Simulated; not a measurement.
# H_i (antibonding, by N) (−1) in a 96-atom cell of Al3GaN4 (Pm)

How does the lattice of Al3GaN4 (Pm) respond to H_i (antibonding, by N) at charge −1, and which states lie at the filling edge? The model is a cell of 96 host atoms with 1 H put in.

Program: an electronic-structure code. Level of theory: plane-wave PAW DFT, PBEsol; relaxation and single points of a defect supercell at fixed charge in a uniform background. Results are calculated unless marked as measured.

## 1. Set-up

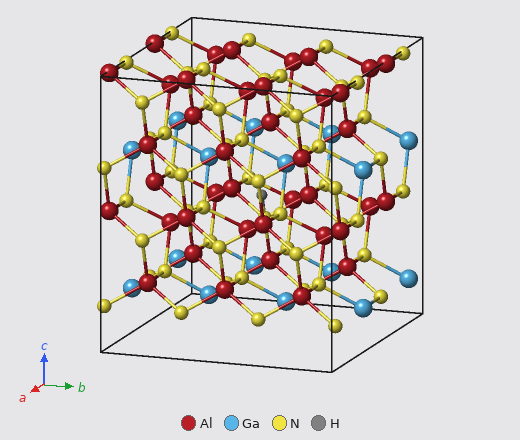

Start, viewed slightly off an axis; aluminium red, gallium blue, nitrogen yellow, hydrogen grey. Some periodic images of atoms are drawn too.

The cell holds 97 atoms: 36 Al, 12 Ga, 48 N and 1 H. Cell: a = 10.087 Å, b = 9.390 Å, c = 10.836 Å, α = 90.0°, β = 90.0°, γ = 90.0°. It derives from Al3GaN4 (space group Pm). Nearest the centre at fractional (0.594, 0.500, 0.674): H97 at 0.00 Å, N78 at 1.03 Å, Al91 at 1.83 Å, Al75 at 1.83 Å, Al73 at 1.85 Å, N93 at 2.36 Å, N77 at 2.36 Å, N80 at 2.70 Å. The cell carries charge −1.

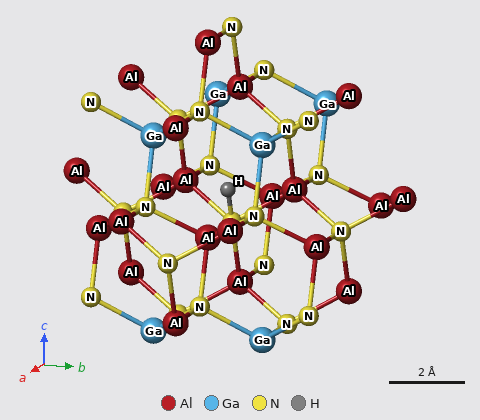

The atoms within 5 Å of the centre.

Screening for the image-charge correction: ε∞ = (4.99, 4.79, 4.80), ε0 = (9.98, 8.63, 8.67), from a response run on this crystal (DFPT, PBEsol) at that run's own cell.

The cell's shortest repeat is 9.4 Å.

## 2. Relaxation, PBEsol

Random displacements of about 0.05 Å break the site symmetry at the start, so that the relaxation can reach a distorted minimum if there is one. Forces are taken at one point at (¼, ¼, ¼). The cell holds 1 electron more than the neutral one, with a uniform background that keeps it neutral on the whole.

Contents of qm1.relax/input.yaml:

```yaml
crystal:
  lattice:
    - [10.08692036, 0.0, 0.00025278]
    - [0.0, 9.39015678, 0.0]
    - [-0.00644816, 0.0, 10.83601904]
  atoms:
    - { symbol: Al, position: [0.25011429, 0.16666667, 0.08366547] }
    - { symbol: Al, position: [0.00045975, 0.16666667, 0.41740262] }
    - { symbol: Al, position: [0.00054363, 0.0, 0.16584607] }
    - { symbol: Ga, position: [0.24970976, 0.0, 0.33310101] }
    - { symbol: "N", position: [0.05558729, 0.0, 0.33316331] }
    - { symbol: "N", position: [0.06122767, 0.16666667, 0.08357752] }
    - { symbol: "N", position: [0.31256195, 0.16666667, 0.42009678] }
    - { symbol: "N", position: [0.31159516, 0.0, 0.16314772] }
    - { symbol: Al, position: [0.25011429, 0.16666667, 0.58366547] }
    - { symbol: Al, position: [0.00045975, 0.16666667, 0.91740262] }
    - { symbol: Al, position: [0.00054363, 0.0, 0.66584607] }
    - { symbol: Ga, position: [0.24970976, 0.0, 0.83310101] }
    - { symbol: "N", position: [0.05558729, 0.0, 0.83316331] }
    - { symbol: "N", position: [0.06122767, 0.16666667, 0.58357752] }
    - { symbol: "N", position: [0.31256195, 0.16666667, 0.92009678] }
    - { symbol: "N", position: [0.31159516, 0.0, 0.66314772] }
    - { symbol: Al, position: [0.25011429, 0.5, 0.08366547] }
    - { symbol: Al, position: [0.00045975, 0.5, 0.41740262] }
    - { symbol: Al, position: [0.00054363, 0.33333333, 0.16584607] }
    - { symbol: Ga, position: [0.24970976, 0.33333333, 0.33310101] }
    - { symbol: "N", position: [0.05558729, 0.33333333, 0.33316331] }
    - { symbol: "N", position: [0.06122767, 0.5, 0.08357752] }
    - { symbol: "N", position: [0.31256195, 0.5, 0.42009678] }
    - { symbol: "N", position: [0.31159516, 0.33333333, 0.16314772] }
    - { symbol: Al, position: [0.25011429, 0.5, 0.58366547] }
    - { symbol: Al, position: [0.00045975, 0.5, 0.91740262] }
    - { symbol: Al, position: [0.00054363, 0.33333333, 0.66584607] }
    - { symbol: Ga, position: [0.24970976, 0.33333333, 0.83310101] }
    - { symbol: "N", position: [0.05558729, 0.33333333, 0.83316331] }
    - { symbol: "N", position: [0.06122767, 0.5, 0.58357752] }
    - { symbol: "N", position: [0.31256195, 0.5, 0.92009678] }
    - { symbol: "N", position: [0.31159516, 0.33333333, 0.66314772] }
    - { symbol: Al, position: [0.25011429, 0.83333333, 0.08366547] }
    - { symbol: Al, position: [0.00045975, 0.83333333, 0.41740262] }
    - { symbol: Al, position: [0.00054363, 0.66666667, 0.16584607] }
    - { symbol: Ga, position: [0.24970976, 0.66666667, 0.33310101] }
    - { symbol: "N", position: [0.05558729, 0.66666667, 0.33316331] }
    - { symbol: "N", position: [0.06122767, 0.83333333, 0.08357752] }
    - { symbol: "N", position: [0.31256195, 0.83333333, 0.42009678] }
    - { symbol: "N", position: [0.31159516, 0.66666667, 0.16314772] }
    - { symbol: Al, position: [0.25011429, 0.83333333, 0.58366547] }
    - { symbol: Al, position: [0.00045975, 0.83333333, 0.91740262] }
    - { symbol: Al, position: [0.00054363, 0.66666667, 0.66584607] }
    - { symbol: Ga, position: [0.24970976, 0.66666667, 0.83310101] }
    - { symbol: "N", position: [0.05558729, 0.66666667, 0.83316331] }
    - { symbol: "N", position: [0.06122767, 0.83333333, 0.58357752] }
    - { symbol: "N", position: [0.31256195, 0.83333333, 0.92009678] }
    - { symbol: "N", position: [0.31159516, 0.66666667, 0.66314772] }
    - { symbol: Al, position: [0.75011429, 0.16666667, 0.08366547] }
    - { symbol: Al, position: [0.50045975, 0.16666667, 0.41740262] }
    - { symbol: Al, position: [0.50054363, 0.0, 0.16584607] }
    - { symbol: Ga, position: [0.74970976, 0.0, 0.33310101] }
    - { symbol: "N", position: [0.55558729, 0.0, 0.33316331] }
    - { symbol: "N", position: [0.56122767, 0.16666667, 0.08357752] }
    - { symbol: "N", position: [0.81256195, 0.16666667, 0.42009678] }
    - { symbol: "N", position: [0.81159516, 0.0, 0.16314772] }
    - { symbol: Al, position: [0.75011429, 0.16666667, 0.58366547] }
    - { symbol: Al, position: [0.50045975, 0.16666667, 0.91740262] }
    - { symbol: Al, position: [0.50054363, 0.0, 0.66584607] }
    - { symbol: Ga, position: [0.74970976, 0.0, 0.83310101] }
    - { symbol: "N", position: [0.55558729, 0.0, 0.83316331] }
    - { symbol: "N", position: [0.56122767, 0.16666667, 0.58357752] }
    - { symbol: "N", position: [0.81256195, 0.16666667, 0.92009678] }
    - { symbol: "N", position: [0.81159516, 0.0, 0.66314772] }
    - { symbol: Al, position: [0.75011429, 0.5, 0.08366547] }
    - { symbol: Al, position: [0.50045975, 0.5, 0.41740262] }
    - { symbol: Al, position: [0.50054363, 0.33333333, 0.16584607] }
    - { symbol: Ga, position: [0.74970976, 0.33333333, 0.33310101] }
    - { symbol: "N", position: [0.55558729, 0.33333333, 0.33316331] }
    - { symbol: "N", position: [0.56122767, 0.5, 0.08357752] }
    - { symbol: "N", position: [0.81256195, 0.5, 0.42009678] }
    - { symbol: "N", position: [0.81159516, 0.33333333, 0.16314772] }
    - { symbol: Al, position: [0.75011429, 0.5, 0.58366547] }
    - { symbol: Al, position: [0.50045975, 0.5, 0.91740262] }
    - { symbol: Al, position: [0.50054363, 0.33333333, 0.66584607] }
    - { symbol: Ga, position: [0.74970976, 0.33333333, 0.83310101] }
    - { symbol: "N", position: [0.55558729, 0.33333333, 0.83316331] }
    - { symbol: "N", position: [0.56122767, 0.5, 0.58357752] }
    - { symbol: "N", position: [0.81256195, 0.5, 0.92009678] }
    - { symbol: "N", position: [0.81159516, 0.33333333, 0.66314772] }
    - { symbol: Al, position: [0.75011429, 0.83333333, 0.08366547] }
    - { symbol: Al, position: [0.50045975, 0.83333333, 0.41740262] }
    - { symbol: Al, position: [0.50054363, 0.66666667, 0.16584607] }
    - { symbol: Ga, position: [0.74970976, 0.66666667, 0.33310101] }
    - { symbol: "N", position: [0.55558729, 0.66666667, 0.33316331] }
    - { symbol: "N", position: [0.56122767, 0.83333333, 0.08357752] }
    - { symbol: "N", position: [0.81256195, 0.83333333, 0.42009678] }
    - { symbol: "N", position: [0.81159516, 0.66666667, 0.16314772] }
    - { symbol: Al, position: [0.75011429, 0.83333333, 0.58366547] }
    - { symbol: Al, position: [0.50045975, 0.83333333, 0.91740262] }
    - { symbol: Al, position: [0.50054363, 0.66666667, 0.66584607] }
    - { symbol: Ga, position: [0.74970976, 0.66666667, 0.83310101] }
    - { symbol: "N", position: [0.55558729, 0.66666667, 0.83316331] }
    - { symbol: "N", position: [0.56122767, 0.83333333, 0.58357752] }
    - { symbol: "N", position: [0.81256195, 0.83333333, 0.92009678] }
    - { symbol: "N", position: [0.81159516, 0.66666667, 0.66314772] }
    - { symbol: H, position: [0.594328, 0.5, 0.673673] }
  host:
    repeats: [2, 3, 2]
    atoms:
      - { symbol: Al, position: [0.50022857, 0.5, 0.16733093] }
      - { symbol: Al, position: [0.00091951, 0.5, 0.83480524] }
      # ... 6 more atoms of the perfect host
total_charge: -1
basis:
  ecutwfc: 420
  xc_grid: 2
hamiltonian:
  xc: pbesol
kpoints:
  mp_grid: { grid: [1, 1, 1], shift: [0.25, 0.25, 0.25] }
scf:
  occupations: { method: fixed }
  max_iter: 60
output:
  forces: true
  charged_corrections:
    epsilon: [4.99, 4.79, 4.8]
    static_epsilon: [9.98, 8.63, 8.67]
    defect_position: [0.594328, 0.5, 0.673673]
relax:
  f_tol: 0.02
  max_steps: 80
  random_displacement: { amplitude: 0.05, seed: 6398 }
checkpoint:
  write: "../qm1.relax.run"
  compress: false
  write_wavefunctions: true
  write_every: 100000
```

Started as:

```bash
$ dft run input.yaml --threads 4 --pin off --max-ram 7536MiB --backend cpu --events-out ev --progress --plain --runs-dir out
```

Numbers of over 12 decimals in the logs are rounded to 6 here.

What it wrote:

```text
[... repeated set-up lines and file paths are left out, and long positions are rounded to six places ...]
Engine: dft, aarch64-unknown-linux-gnu
Pseudopotentials: kind: paw
Pseudopotential: Al, paw, valence charge 3, recommended cutoff 420 eV (normal), Al.paw
Pseudopotential: Ga, paw, valence charge 13, recommended cutoff 420 eV (normal), Ga.paw
Pseudopotential: N, paw, valence charge 5, recommended cutoff 420 eV (normal), N.paw
Pseudopotential: H, paw, valence charge 1, recommended cutoff 420 eV (normal), H.paw
Functional definition: PBEsol
  exchange = pbesol_x
  correlation = pbesol_c
Crystal: 97 atoms, lattice volume = 1026.364 Å³
Basis set: ecut = 420 eV, 20007 PW (Γ), exchange–correlation on 144×128×150 points (8 copies of the dense FFT grid, shifted against one another)
Bands: 350, of which v1, the nominal top of the filled ones, is band 253 counted from 1 (252 counted from 0)
Symmetry: 1 space group operations
k-points: 1
Non-local potential: Al, projectors of the file, l = 0: 2, l = 1: 2, l = 2: 1
Non-local potential: Ga, projectors of the file, l = 0: 2, l = 1: 2, l = 2: 3, l = 3: 1
Non-local potential: N, projectors of the file, l = 0: 2, l = 1: 2, l = 2: 1
Non-local potential: H, projectors of the file, l = 0: 2, l = 1: 1
PAW form: soft (Blöchl's): semilocal exchange-correlation on the pseudo side does not see the compensation charge
PAW frozen core: Al, regenerated for the run's functional, and the local potential with it (the file was generated under x = pbe(κ = 0.804, μ = 0.219515), c = pbe(β = 0.066725))
PAW frozen core: Ga, regenerated for the run's functional, and the local potential with it (the file was generated under x = pbe(κ = 0.804, μ = 0.219515), c = pbe(β = 0.066725))
PAW frozen core: N, regenerated for the run's functional, and the local potential with it (the file was generated under x = pbe(κ = 0.804, μ = 0.219515), c = pbe(β = 0.066725))
PAW one-centre angular grid: Al, 110 points (default); XC on 64 Gauss nodes
PAW one-centre angular grid: Ga, 590 points (default); XC on 64 Gauss nodes
PAW one-centre angular grid: N, 110 points (default); XC on 64 Gauss nodes
PAW one-centre angular grid: H, 110 points (default); XC on 64 Gauss nodes
Initial density: superposition of atomic densities (neutral atoms scaled as one to the charged cell's electrons: chi_scale 0, normalization atom), corrected by the library's trained network
Initial wavefunctions: pseudopotential atomic-orbital guess
Functional: x = pbesol(κ = 0.804, μ = 0.123457), c = pbesol(β = 0.046)
SCF iter   1: F=—  HF=-82086.037291 eV  |F-HF|=—  |Δ(HF+E_count)|=         —  Δρ=1.62e-2  dr2=3.41e0  ethr=1.77e-3  ⟨swp⟩=5.0  Hψ=1170  notcnv=0  defer=95
preconditioner: auto → Resta (q_TF=auto, 2.425 Å⁻¹)  ε∞=4.2  [insulator: Δε(μ)=0.424 eV  Ē_g=14.533 eV  n_scr=252 (ndim 8)  ℏωp=26.1 eV  f_vac=0.000  ε∞_Penn≈4.2]
SCF iter   2: F=—  HF=-82085.322657 eV  |F-HF|=—  |Δ(HF+E_count)|=   7.15e-1  Δρ=4.71e-3  dr2=4.23e-1  ethr=6.74e-4  ⟨swp⟩=4.0  Hψ=606  notcnv=0  defer=95
SCF iter   3: F=—  HF=-82085.261378 eV  |F-HF|=—  |Δ(HF+E_count)|=   6.13e-2  Δρ=2.35e-3  dr2=5.81e-2  ethr=8.36e-5  ⟨swp⟩=3.0  Hψ=516  notcnv=0  defer=95
SCF iter   4: F=—  HF=-82085.252853 eV  |F-HF|=—  |Δ(HF+E_count)|=   8.52e-3  Δρ=1.07e-3  dr2=1.35e-2  ethr=1.15e-5  ⟨swp⟩=2.0  Hψ=514  notcnv=0  defer=95
SCF iter   5: F=—  HF=-82085.251129 eV  |F-HF|=—  |Δ(HF+E_count)|=   1.72e-3  Δρ=3.08e-4  dr2=1.19e-3  ethr=2.66e-6  ⟨swp⟩=2.0  Hψ=485  notcnv=0  defer=95
SCF iter   6: F=—  HF=-82085.249695 eV  |F-HF|=—  |Δ(HF+E_count)|=   1.43e-3  Δρ=1.22e-4  dr2=1.69e-4  ethr=2.36e-7  ⟨swp⟩=2.0  Hψ=590  notcnv=0  defer=94
SCF iter   7: F=—  HF=-82085.249651 eV  |F-HF|=—  |Δ(HF+E_count)|=   4.43e-5  Δρ=3.32e-5  dr2=1.98e-5  ethr=3.33e-8  ⟨swp⟩=2.0  Hψ=512  notcnv=0  defer=94
SCF iter   8: F=-82085.249651 eV  HF=-82085.249650 eV  |F-HF|=9.30e-8  |Δ(HF+E_count)|=   2.27e-7  Δρ=1.26e-5  dr2=1.40e-6  ethr=1.98e-9  ⟨swp⟩=4.0  Hψ=950  notcnv=0
SCF 1 converged in 8 iterations: F = -82085.249651 eV  dr2 = 1.40e-6
  greatest PAW one-centre occupation: 0.996 electrons in one spin orbital (limit 2), on the Ga atom at site 75 (counted from 0), in its partial waves of l = 2
relax step   1: F+E_penalty+E_count = -82085.24965051 eV  Δ(F+E_penalty+E_count) = +0.000e0 eV  max|allowed force component| = 3.438e0 eV/Å  Δτ_max = 0.0000 Å  (8 SCF iters, dr2 threshold 1.00e-5 eV, accepted)
[... the SCF cycles and remarks between the steps are left out from here to the last step ...]
relax step   2: F+E_penalty+E_count = -82087.37926692 eV  Δ(F+E_penalty+E_count) = -2.130e0 eV  max|allowed force component| = 1.590e0 eV/Å  Δτ_max = 0.1339 Å  (6 SCF iters, dr2 threshold 1.00e-4 eV, accepted)
relax step   3: F+E_penalty+E_count = -82088.47148865 eV  Δ(F+E_penalty+E_count) = -1.092e0 eV  max|allowed force component| = 9.516e-1 eV/Å  Δτ_max = 0.2000 Å  (6 SCF iters, dr2 threshold 1.00e-4 eV, accepted)
relax step   4: F+E_penalty+E_count = -82088.79698881 eV  Δ(F+E_penalty+E_count) = -3.255e-1 eV  max|allowed force component| = 1.702e0 eV/Å  Δτ_max = 0.1850 Å  (6 SCF iters, dr2 threshold 1.00e-4 eV, accepted)
relax step   5: F+E_penalty+E_count = -82089.58654982 eV  Δ(F+E_penalty+E_count) = -7.896e-1 eV  max|allowed force component| = 3.265e0 eV/Å  Δτ_max = 0.1950 Å  (6 SCF iters, dr2 threshold 1.00e-4 eV, accepted)
relax step   6: F+E_penalty+E_count = -82090.60994963 eV  Δ(F+E_penalty+E_count) = -1.023e0 eV  max|allowed force component| = 3.526e0 eV/Å  Δτ_max = 0.1950 Å  (5 SCF iters, dr2 threshold 1.00e-4 eV, accepted)
relax step   7: F+E_penalty+E_count = -82091.66959158 eV  Δ(F+E_penalty+E_count) = -1.060e0 eV  max|allowed force component| = 1.005e0 eV/Å  Δτ_max = 0.1950 Å  (5 SCF iters, dr2 threshold 1.00e-4 eV, accepted)
relax step   8: F+E_penalty+E_count = -82091.81136244 eV  Δ(F+E_penalty+E_count) = -1.418e-1 eV  max|allowed force component| = 4.006e-1 eV/Å  Δτ_max = 0.1907 Å  (5 SCF iters, dr2 threshold 8.20e-5 eV, accepted)
relax step   9: F+E_penalty+E_count = -82091.84979578 eV  Δ(F+E_penalty+E_count) = -3.843e-2 eV  max|allowed force component| = 6.396e-1 eV/Å  Δτ_max = 0.1307 Å  (5 SCF iters, dr2 threshold 1.30e-5 eV, accepted)
relax step  10: F+E_penalty+E_count = -82091.87616175 eV  Δ(F+E_penalty+E_count) = -2.637e-2 eV  max|allowed force component| = 6.325e-2 eV/Å  Δτ_max = 0.0347 Å  (5 SCF iters, dr2 threshold 6.50e-5 eV, accepted)
relax step  11: F+E_penalty+E_count = -82091.87706878 eV  Δ(F+E_penalty+E_count) = -9.070e-4 eV  max|allowed force component| = 4.383e-2 eV/Å  Δτ_max = 0.0136 Å  (6 SCF iters, accepted)
SCF iter   1: F=—  HF=-82091.879727 eV  |F-HF|=—  |Δ(HF+E_count)|=         —  Δρ=2.60e-4  dr2=3.89e-4  ethr=6.41e-7  ⟨swp⟩=5.0  Hψ=682  notcnv=0  defer=95
SCF iter   2: F=—  HF=-82091.879622 eV  |F-HF|=—  |Δ(HF+E_count)|=   1.05e-4  Δρ=1.29e-4  dr2=9.65e-5  ethr=7.68e-8  ⟨swp⟩=2.0  Hψ=537  notcnv=0  defer=93
SCF iter   3: F=—  HF=-82091.877423 eV  |F-HF|=—  |Δ(HF+E_count)|=   2.20e-3  Δρ=2.87e-5  dr2=8.68e-6  ethr=1.91e-8  ⟨swp⟩=2.0  Hψ=501  notcnv=0  defer=93
SCF iter   4: F=—  HF=-82091.877421 eV  |F-HF|=—  |Δ(HF+E_count)|=   1.70e-6  Δρ=8.35e-6  dr2=6.27e-7  ethr=1.72e-9  ⟨swp⟩=2.0  Hψ=501  notcnv=0  defer=93
SCF iter   5: F=-82091.877421 eV  HF=-82091.877421 eV  |F-HF|=3.42e-8  |Δ(HF+E_count)|=   8.75e-8  Δρ=2.05e-6  dr2=4.08e-8  ethr=1.98e-11  ⟨swp⟩=4.0  Hψ=1039  notcnv=0
SCF 12 converged in 5 iterations: F = -82091.877421 eV  dr2 = 4.08e-8
relax step  12: F+E_penalty+E_count = -82091.87742104 eV  Δ(F+E_penalty+E_count) = -3.523e-4 eV  max|allowed force component| = 6.619e-3 eV/Å  Δτ_max = 0.0063 Å  (5 SCF iters, accepted)
NSCF: frozen V_eff on 1 k-points
the band table was solved once a step of the walk had ended and its energy, with any forces and stress, was formed, with the checks that follow a solve (1637 applications of the Hamiltonian). They found nothing against the state; [...]
SCF converged after 5 iterations
Free energy (F): -82091.877421 eV
Harris-Foulkes:  -82091.877421 eV  (|F-HF|=3.42e-8)
Internal energy: -82091.877421 eV  (E = F + TS)
E sigma→0 (E₀):  -82091.877421 eV
Fermi energy:    9.074067 eV
--- Per-component energies (eV) ---
  E_band       = 290.738414
  E_kinetic    = 8710.568269
  E_local      = -37963.181740  (includes V_loc(G=0)·N_el)
  E_nonlocal   = 7717.848293
  E_hartree    = 16709.831796
  E_xc         = -5177.704104
  E_vxc        = -5502.061531  (∫ρ·V_xc dr)
  E_paw        = -45715.848765  (= ΣΔE_a)
  E_vpaw       = -6092.103192  (= ΣTr[D̂ρ^β])
  E_aug_tail   = 0.002144  (compensation charges beyond the density's cutoff)
  E_ewald      = -26385.786797
  E_core_change = 12.393482  (= ΣΔE_core)
  E_smearing   = -0.000000  (= −TS)
  E_closure    = -0.000000  (closes the sum)
  E_deformation_potential = -17.420058  (in the stress; not in F)
  Σ components = -82091.877421   (vs F -82091.877421, Δ=0.00e0)
--- Forces (eV/Å), atoms counted from 1 ---
  atom   1  Al     0.00000483     0.00017484    -0.00073585
  atom   2  Al    -0.00067796     0.00025140     0.00102592
  [... 70 atoms left out ...]
  atom  73  Al    -0.00010187     0.00004119     0.00473623
  atom  74  Al     0.00054789     0.00044284     0.00076541
  atom  75  Al    -0.00006962    -0.00112794    -0.00163998
  [... 1 atom left out ...]
  atom  77  N     -0.00109617    -0.00049386     0.00065222
  atom  78  N     -0.00343130    -0.00011413    -0.00145521
  [... 1 atom left out ...]
  atom  80  N      0.00297044    -0.00321826    -0.00047037
  [... 10 atoms left out ...]
  atom  91  Al    -0.00070303     0.00171988    -0.00130940
  [... 1 atom left out ...]
  atom  93  N     -0.00111376    -0.00065592     0.00044828
  [... 2 atoms left out ...]
  atom  96  N      0.00290724     0.00272451    -0.00109824
  atom  97  H     -0.00205896    -0.00028623     0.00661796
  max |Σ_I F_I| component: 8.02e-5 eV/Å
--- Charged-cell corrections in eV (Makov–Payne, q = -1.000 e, ε = [9.980, 8.630, 8.670]) ---
  F (periodic)     = -82091.877421  (uncorrected; the corrections below are reported, never added to it)
  E_corr1          = +0.221687  (monopole, q²α_M/2ε̄L, of the cell on which ε is isotropic)
  F Makov-Payne    = -82091.655734  (F + E_corr1; no measured alignment; for a localised charge, not one spread in a band: unchecked)
  no potential alignment in this run, which stands beside a crystal: run the host's input off dft write-host-input, and read the two finished runs by dft place-levels (neither reads a slab, a wire or a sheet, whose cell leaves a vacuum)
--- Band table (eV) ---
  k-point 0: bands = ["-7.5089", "-7.1786", "-7.1087", "-7.0707", [... 342 left out ...] "17.4803", "17.5206", "17.5710", "17.6011"]
--- Relaxed structure (12 steps of the walk, 12 accepted, 0 SCFs on fresh bases) ---
  F+E_penalty+E_count = -82091.87742104 eV   max|allowed force component| = 6.619e-3 eV/Å
  atoms:
    - { symbol: Al, position: [0.247754, 0.166938, 0.082636] }
    - { symbol: Al, position: [-0.000933, 0.166692, 0.416514] }
    [... 70 atoms left out ...]
    - { symbol: Al, position: [0.745636, 0.500424, 0.595843] }
    - { symbol: Al, position: [0.499509, 0.500467, 0.915421] }
    - { symbol: Al, position: [0.499599, 0.334689, 0.665149] }
    [... 1 atom left out ...]
    - { symbol: N, position: [0.549269, 0.330009, 0.834050] }
    - { symbol: N, position: [0.553832, 0.500438, 0.577638] }
    [... 1 atom left out ...]
    - { symbol: N, position: [0.818271, 0.325920, 0.657960] }
    [... 10 atoms left out ...]
    - { symbol: Al, position: [0.499566, 0.666195, 0.665128] }
    [... 1 atom left out ...]
    - { symbol: N, position: [0.549295, 0.670932, 0.833994] }
    [... 2 atoms left out ...]
    - { symbol: N, position: [0.818324, 0.674916, 0.657934] }
    - { symbol: H, position: [0.684827, 0.500412, 0.746720] }
```

Elapsed: 3.3 min, on 4 threads of Arm Neoverse V1, shared host; peak memory 2.2 GiB.

[end of part 1 of 2]

[Logs are printed without paths, hosts, clocks, repeated set-up lines and the standing remarks that a program may print on its own settings, such as how far it seeks lower states.]

[Hosts, paths, dates, database ids (printed as entryN), source tags and the programs' standing remarks are cut or masked in the printed files.]

[A defect's name tells the site on which it was built; relaxed atoms can leave that site.]

[For some hosts the program warned that the k-mesh of the response run may be too coarse for force constants and the static dielectric constant; such warnings are not shown here.]
